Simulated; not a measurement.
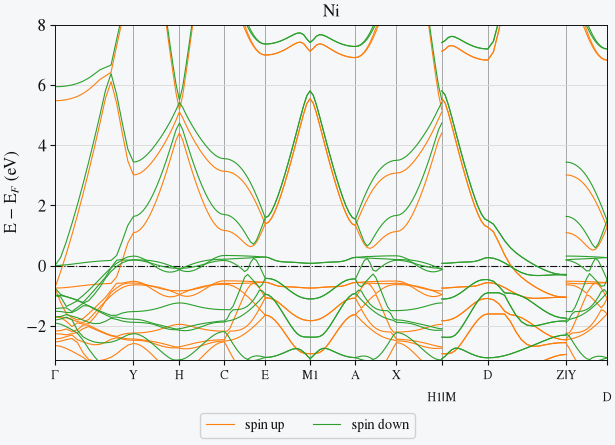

Band structure. Energies are counted from the Fermi level.

System: Ni, space group P2_1/m (No. 11), close to Cmcm, 2 atoms in the cell.

```cif
data_structure
_symmetry_space_group_name_H-M 'P2_1/m'
_symmetry_Int_Tables_number 11
_cell_length_a 2.4374
_cell_length_b 4.0728
_cell_length_c 2.4481
_cell_angle_alpha 90.000
_cell_angle_beta 119.570
_cell_angle_gamma 90.000
_cell_volume 21.14
loop_
_atom_site_label
_atom_site_type_symbol
_atom_site_symmetry_multiplicity
_atom_site_Wyckoff_symbol
_atom_site_fract_x
_atom_site_fract_y
_atom_site_fract_z
_atom_site_occupancy
Ni1 Ni 2 e 0.33333 0.25000 0.66667 1
```

PBEsol, built-in PAW, collinear spin, ferromagnetic start, no spin-orbit coupling, 10×10×6 k mesh, 420 eV cutoff, Fermi-Dirac smearing of 0.05 eV.

Metal, semiconductor or insulator?

A metal: 2 spin-up and 5 spin-down bands cross the Fermi level along this path.

Which levels at M1 lie nearest to the Fermi level?

At M1 the nearest levels lie 0.75 eV below and 0.07 eV above the Fermi level.

The run ends ferromagnetic, with 1.35 μB a cell. The PAW data sets were made with another functional. The k mesh is thin for a metal, so its Fermi level is uncertain by some hundredths of an eV. The cell is under a strain of −1 % (shear). In reduced coordinates of the cell that was run, Y is (−0.5, 0.5, 0), H is (−0.667, 0.33, 0), C is (−0.5, 0, 0), E is (−0.5, 0, −0.5), M1 is (−0.333, −0.33, −0.5), A is (0, −0.5, −0.5), X is (0, −0.5, 0), H1 is (−0.333, −0.33, 0), M is (−0.667, 0.33, −0.5), D is (−0.5, 0.5, −0.5) and Z is (0, 0, −0.5).

Cost: the PBEsol band structure behind this (2 atoms in its input) needed 12 s of wall time on 2 threads of Arm Neoverse V2, with a peak memory of 0.45 GiB. Command: `dft run input.yaml --threads 2 --pin off --max-ram 5632MiB --backend cpu --events-out ev --progress --plain --runs-dir out`. The host was shared with other jobs. The program was a development build.
